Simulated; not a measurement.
# Ca: vibrational heat capacity

Calcium (Ca) in the cubic space group Fm3̄m; a = 5.528 Å. The phonons behind the curve were computed with PBE by density-functional perturbation theory on 4 × 4 × 4 wavevectors (a plane-wave cutoff of 762 eV and 8 × 8 × 8 k-points).

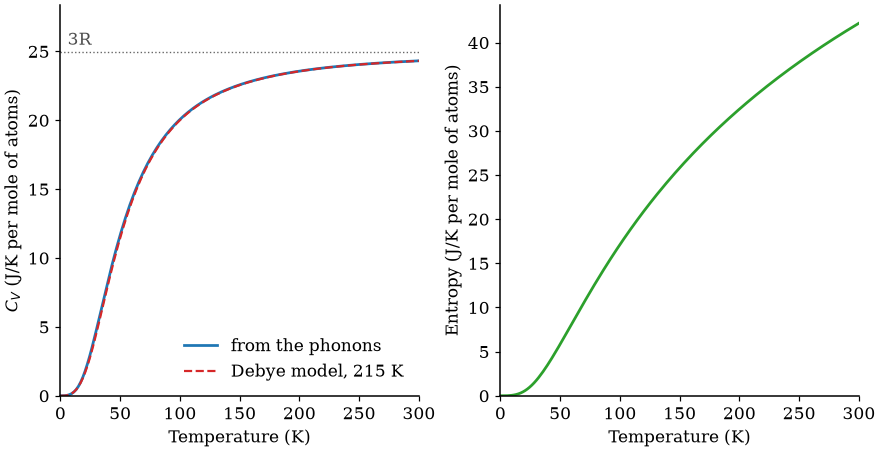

At 300 K the heat capacity is 24.3 J/K per mole of atoms, 97 % of the classical 3R = 24.9. Half of 3R is reached at 53 K and 90 % at 146 K. The highest phonon frequency is 164 cm⁻¹, which corresponds to 237 K: far below that temperature the stiffest modes are hardly excited. The dashed line is a Debye model with 215 K, taken from the second moment of the spectrum. It departs most near 36 K, where it is 0.3 J/K lower than the sum over the computed modes. The vibrational entropy at 300 K is 42.2 J/K per mole of atoms. All of this is harmonic, at constant volume.

Run time: 2.1 min on 4 threads of Intel Xeon 6975P-C (Granite Rapids), shared host (DFPT phonons and electron-phonon coupling, PBE, Ca, 1 atom, k-mesh 8×8×8, cutoff 761.9 eV, q-mesh 4×4×4).
